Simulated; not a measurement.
# V_K-H (0) in a 54-atom cell of K2TiF6 (P-3m1), part 2 of 2

Aim: the structure, spin and electronic states of V_K-H in K2TiF6 (P-3m1) with charge 0. The model is a cell of 54 host atoms with 1 K taken out and 1 H put in.

Plane-wave PAW DFT, r2SCAN; relaxation and single points of a defect supercell.

So far: Set-up; Relaxing the atoms, r2SCAN.

## 2. Relaxing the atoms, r2SCAN (continued)

Level of this step: plane-wave PAW DFT, r2SCAN; relaxation of all atoms of a defect supercell; PAW set soft_1.

Relaxation path:

```
step  energy less that of the first step (eV)  largest force component (eV/Å)
   1                                   0.0000                          2.9842
   2                                  -1.0693                          1.8391
   3                                  -1.4322                          0.8485
   4                                  -1.5127                          1.9824
   5                                  -1.6477                          1.0245
   6                                  -1.7419                          0.3163
   7                                  -1.8109                          0.4213
   8                                  -1.8531                          0.2194
   9                                  -1.8893                          0.3010
  10                                  -1.9831                          0.3007
  11                                  -2.0114                          0.6723
  12                                  -2.0574                          0.2643
  13                                  -2.0666                          0.1055
  14                                  -2.0697                          0.0438
  15                                  -2.0702                          0.0097
  16                                  -2.0702                          0.0097
```

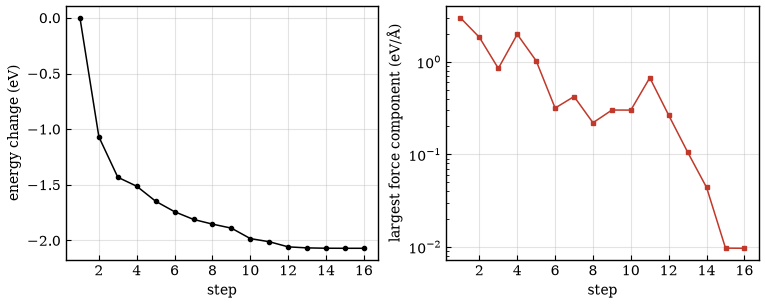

Energy and largest force along the relaxation.

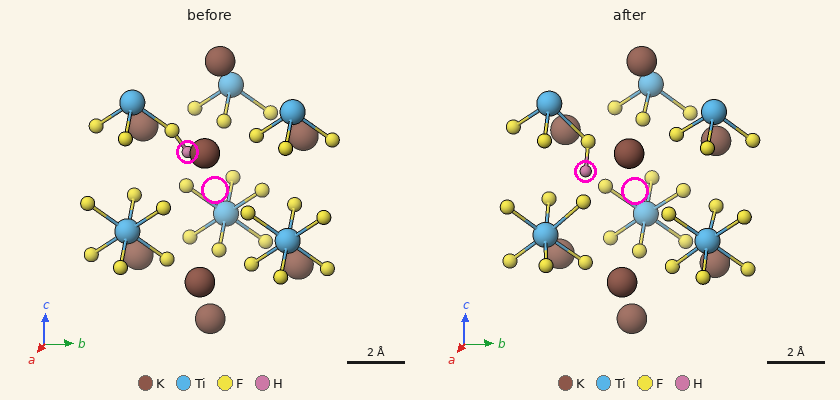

Before and after: the atoms that start within 5 Å of the centre. H54, which moves most, is ringed if it is among them. A ring with no atom in it marks the empty centre.

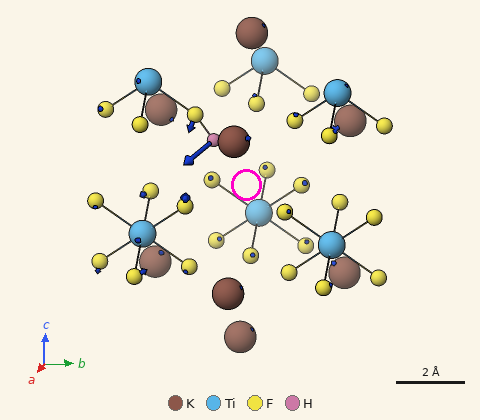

Displacements in the relaxation from the typed sites near the centre, scaled, the mean shift taken out; the longest in the cell stands for 1.23 Å. A ring marks the centre wherever it is empty.

The atoms that moved most (Å, from the sites as typed, ahead of the random displacement, the mean shift of all atoms taken out):

```
atom      dx      dy      dz  length
 H54   1.108  -0.089  -0.530   1.231
 F47  -0.250  -0.189   0.210   0.377
 F41   0.135  -0.035  -0.340   0.368
 K30   0.223  -0.137  -0.132   0.294
 F23  -0.066   0.113  -0.214   0.251
 F12  -0.116   0.168   0.124   0.239
 F49   0.020  -0.201  -0.113   0.231
 F21  -0.101   0.040  -0.152   0.187
```

The largest force component ends at 0.0097 eV/Å, within the tolerance of 0.01 eV/Å. The energy fell by 2.07 eV, counted from the randomly displaced start.

Neighbours of the ideal centre at the end:

```
atom  distance (Å)
 H54         2.325
 F47         2.619
 F41         2.624
 F37         2.884
 F44         2.891
 F50         2.932
 F51         2.938
 F52         2.990
 F46         3.004
 F18         3.037
 F11         3.043
```

Neighbours of the added atoms: H54: F41 1.10, F47 1.18, F49 2.44 Å.

Among the atoms that came to bonding distance: F47–H54 1.18 Å (from 2.61).

## 3. Single point on the relaxed structure

This run also reports how far each state near the gap is spread.

File q0.point/input.yaml:

```yaml
crystal:
  checkpoint: "../q0.relax_smeared.run"
  host: checkpoint
basis:
  ecutwfc: 500
  xc_grid: 2
hamiltonian:
  xc: r2scan
  pseudopotentials: { kind: paw, paw: { folder: soft_1 } }
kpoints:
  mp_grid: { grid: [1, 1, 1] }
scf:
  occupations: { method: fermi_dirac, width: 0.01 }
  max_iter: 60
output:
  forces: true
  eigenvalues: true
  charged_corrections:
    epsilon: [2.35, 2.35, 2.3]
    static_epsilon: [9.48, 9.48, 10.72]
    defect_position: [0.666667, 0.666667, 0.649848]
  eigenstates: { localisation: true }
  populations: true
  band_densities: [{ bands: [v1, v1] }, { bands: [c1, c1] }]
  write_density: true
  write_potential: true
  volumetric_format: npy
checkpoint:
  read: "../q0.relax_smeared.run"
  write: "../q0.point.run"
  compress: false
  write_wavefunctions: false
  write_every: 100000
```

On the command line:

```bash
dft run input.yaml --threads 4 --pin off --max-ram 11304MiB --backend cpu --events-out ev --progress --plain --runs-dir out
```

Numbers of over 12 decimals in the logs are rounded to 6 here.

Log:

```text
[...]
crystal.checkpoint: the structure is that of <dir>, a `relax` run, at its step 16: its result, under r2scan at a charge of 0 e; 54 atoms read, 0 with a starting moment; crystal.structure_sha256 for this input is
[...]
Crystal: 54 atoms, lattice volume = 777.746 Å³
Basis set: ecut = 500 eV, 19761 PW (Γ), exchange–correlation on 150×150×144 points (8 copies of the dense FFT grid, shifted against one another)
Bands: 266, of which v1, the nominal top of the filled ones, is band 212 counted from 1 (211 counted from 0)
Symmetry: 1 space group operations
[...]
k-points: 1
[...]
SCF iter   1: F=—  HF=-61243.197338 eV  |F-HF|=—  |Δ(HF+E_count)|=         —  Δρ=1.67e-6  dr2=3.15e-8  dr2_τ=1.61e-9  ethr=2.35e-11  ⟨swp⟩=3.0  Hψ=662  notcnv=0
[...]
SCF iter   2: F=-61243.197338 eV  HF=-61243.197338 eV  |F-HF|=2.42e-9  |Δ(HF+E_count)|=   2.26e-9  Δρ=1.07e-6  dr2=1.59e-8  dr2_τ=6.30e-10  ethr=7.44e-12  ⟨swp⟩=7.0  Hψ=1265  notcnv=0
SCF 1 converged in 2 iterations: F = -61243.197338 eV  dr2 = 1.59e-8
[...]
WARN: The input density's exchange-correlation potential varies sharply where the density is thin. Do not read a vacuum level from v_tot or v_xc, or from such a field of the output density. [...]
SCF converged after 2 iterations
Free energy (F): -61243.197338 eV
[...]
Internal energy: -61243.197338 eV  (E = F + TS)
E sigma→0 (E₀):  -61243.197338 eV
Fermi energy:    3.439743 eV
[...]
--- Forces (eV/Å), atoms counted from 1 ---
  atom   1  K     -0.00076836    -0.00655212     0.00284975
  atom   2  K      0.00217500     0.00050252     0.00058186
  [... 15 atoms left out ...]
  atom  18  F     -0.00145138    -0.00052990    -0.00056261
  [... 18 atoms left out ...]
  atom  37  F     -0.00149721    -0.00020007     0.00027804
  [... 3 atoms left out ...]
  atom  41  F     -0.00152989     0.00062513     0.00524722
  [... 2 atoms left out ...]
  atom  44  F      0.00086272     0.00031931     0.00151100
  [... 1 atom left out ...]
  atom  46  F      0.00034623    -0.00099868     0.00014296
  atom  47  F      0.00327683     0.00631111     0.00057073
  [... 2 atoms left out ...]
  atom  50  F      0.00021669     0.00030737    -0.00080192
  atom  51  F     -0.00216725     0.00247415    -0.00092041
  atom  52  F     -0.00130579     0.00098540    -0.00025084
  [... 1 atom left out ...]
  atom  54  H      0.00126951     0.00632052    -0.00632877
  max |Σ_I F_I| component: 2.43e-3 eV/Å
--- Band table (eV) ---
[...]
--- Löwdin populations: 54 sites ---
  site symbol       q [e]
     0      K      8.1462
     1      K      8.1460
  [... 15 atoms left out ...]
    17      F      7.5302
  [... 18 atoms left out ...]
    36      F      7.5207
  [... 3 atoms left out ...]
    40      F      7.4793
  [... 2 atoms left out ...]
    43      F      7.5216
  [... 1 atom left out ...]
    45      F      7.5284
    46      F      7.4950
  [... 2 atoms left out ...]
    49      F      7.5309
    50      F      7.5258
    51      F      7.5255
  [... 1 atom left out ...]
    53      H      0.5383
  spilling = 0.002712 (of n_electrons = 424.000000)
--- Band densities, each state counted as filled ---
  window                                       electrons  max residual (eV)  cut levels
  bands: [v1, v1]                               2.000000             1.5e-9           0
  bands: [c1, c1]                               2.000000             2.5e-5           0
```

It took 8.1 s on 4 threads of Arm Neoverse V1, shared host; peak memory 1.2 GiB; 30 s of CPU time.

From eigenstates.tsv, first k-point; energies on the run's zero. The participation number counts the atoms that a state is spread over, of 54; bands count from 0.

```
spin  band  energy (eV)  occupation  participation  largest share on  share
both   206        0.824        2.00           10.5               F19   0.18
both   207        0.847        2.00           10.5               F13   0.18
both   208        0.901        2.00            9.1               F16   0.21
both   209        0.932        2.00           13.2               F45   0.13
both   210        0.952        2.00           12.4               F10   0.14
both   211        0.973        2.00            9.4               F13   0.21
both   212        5.906        0.00            1.8               Ti9   0.74
both   213        5.937        0.00            2.0               Ti9   0.71
both   214        6.012        0.00            2.0              Ti35   0.69
both   215        6.032        0.00            2.6              Ti35   0.58
both   216        6.067        0.00            2.6               Ti9   0.57
```

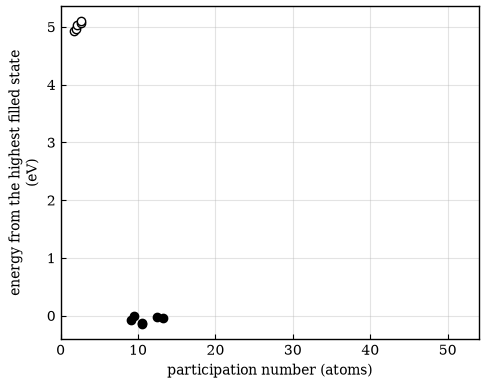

States next to the filling edge at the first k-point: energy against spread. Filled marks are occupied, open marks empty.

Under r2SCAN at the zone centre alone, the highest filled state is spread over 9 of 54 atoms, and the lowest empty one, 4.93 eV above it, is spread over 2 of 54 atoms.

Löwdin populations of the atoms near the centre, and their excess over far atoms of the same element, which can also hold differences between inequivalent host sites (the log counts sites from 0):

```
atom  distance from the centre (Å)  electrons  excess
 H54                          2.33      0.538       -
 F47                          2.62      7.495  -0.041
 F41                          2.62      7.479  -0.057
 F37                          2.88      7.521  -0.015
 F44                          2.89      7.522  -0.014
 F50                          2.93      7.531  -0.005
 F51                          2.94      7.526  -0.010
 F52                          2.99      7.525  -0.010
```

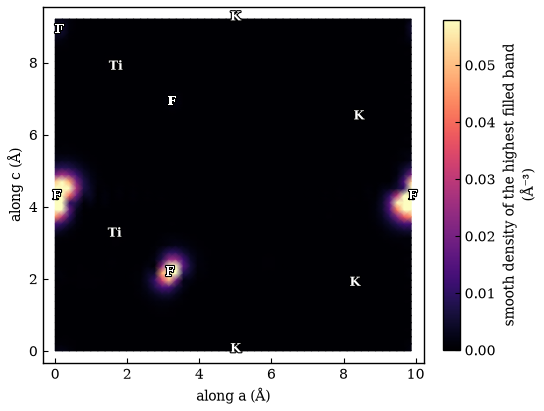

Smooth density of the highest filled band in the ac plane at fractional y = 0.667, through the centre, with atoms of K and Ti and F within 0.45 Å of it.

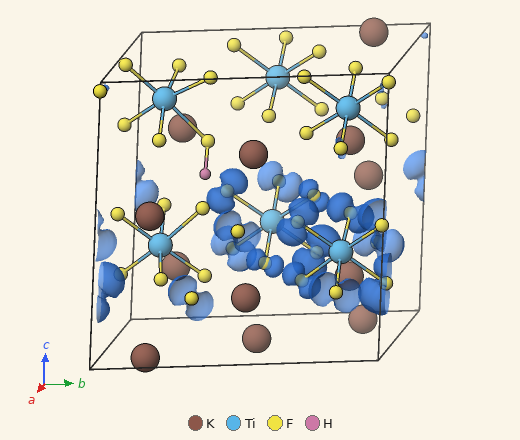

Surface of smooth density of the highest filled band = 0.034 Å⁻³, which holds about 70 % of the integral of its size. Bonds to atoms that aren't drawn are left out.

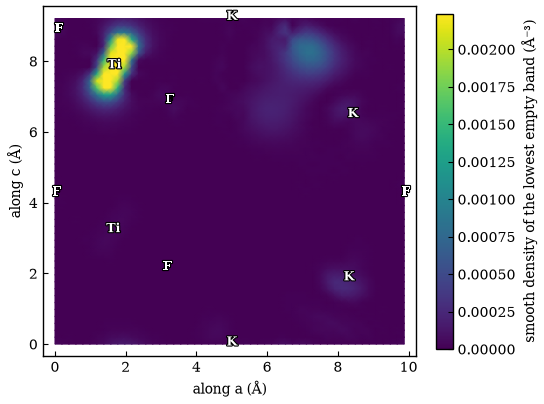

Smooth density of the lowest empty band in the ac plane at fractional y = 0.667, through the centre, with atoms of K and Ti and F within 0.45 Å of it.

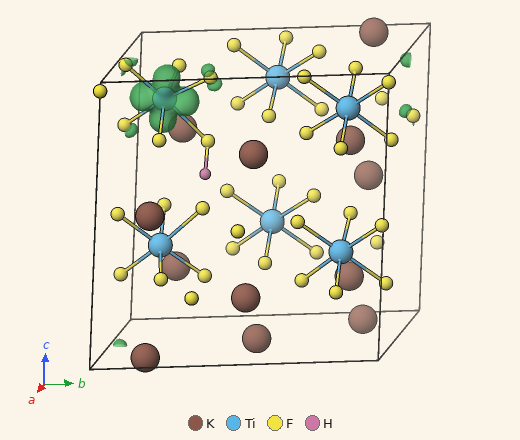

Surface of smooth density of the lowest empty band = 0.14 Å⁻³, which holds about 70 % of the integral of its size. Bonds to atoms that aren't drawn are left out.

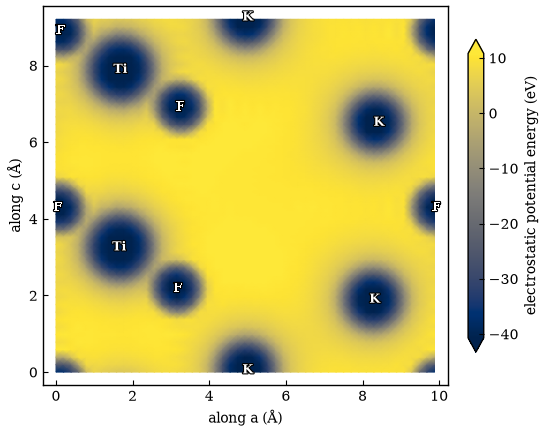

Electrostatic potential energy in the ac plane at fractional y = 0.667, through the centre, with atoms of K and Ti and F within 0.45 Å of it. With pseudopotentials it is smooth inside the atoms' cores, unlike the true potential.

## 4. What came out

| Quantity | Value |
| --- | --- |
| charge | 0 |
| total moment | none, the run has no spin polarisation |
| energy gained in the first finished relaxation of this state as set up | 2.07 eV, from the start as set up |
| largest displacement from the places given at the start | 1.23 Å |
| atoms nearest to the centre | H 2.33, F 2.62, F 2.62, F 2.88, F 2.89, F 2.93, F 2.94, F 2.99 Å |
| highest filled state at the first k-point | spread over 9 of 54 atoms |
| lowest empty state at the first k-point | 4.93 eV above it, spread over 2 of 54 atoms |

In words: At charge 0 the cell relaxes by 2.07 eV from its start (a figure that depends in part on that start) in its first finished relaxation; after the last one (r2SCAN) atoms stand up to 1.23 Å from the places given at the start; at the first k-point the highest filled state is spread over 9 of 54 atoms and the lowest empty one lies 4.93 eV above it. The energy fell by 2.070 eV from the randomly displaced start; against the sites as typed, H54 ends farthest off, by 1.23 Å, once the mean shift is taken out. Keep in mind: sampling at the zone centre alone can move energies of charged and open-shell states by tenths of an eV or more in cells of this size; r2SCAN makes the gap too small and tends to spread out bound carriers.

[Logs are printed without paths, hosts, clocks, repeated set-up lines and the standing remarks that a program may print on its own settings, such as how far it seeks lower states.]

[Hosts, paths, dates, database ids (printed as entryN), source tags and the programs' standing remarks are cut or masked in the printed files.]

[A defect's name tells the site on which it was built; relaxed atoms can leave that site.]

[For some hosts the program warned that the k-mesh of the response run may be too coarse for force constants and the static dielectric constant; such warnings are not shown here.]
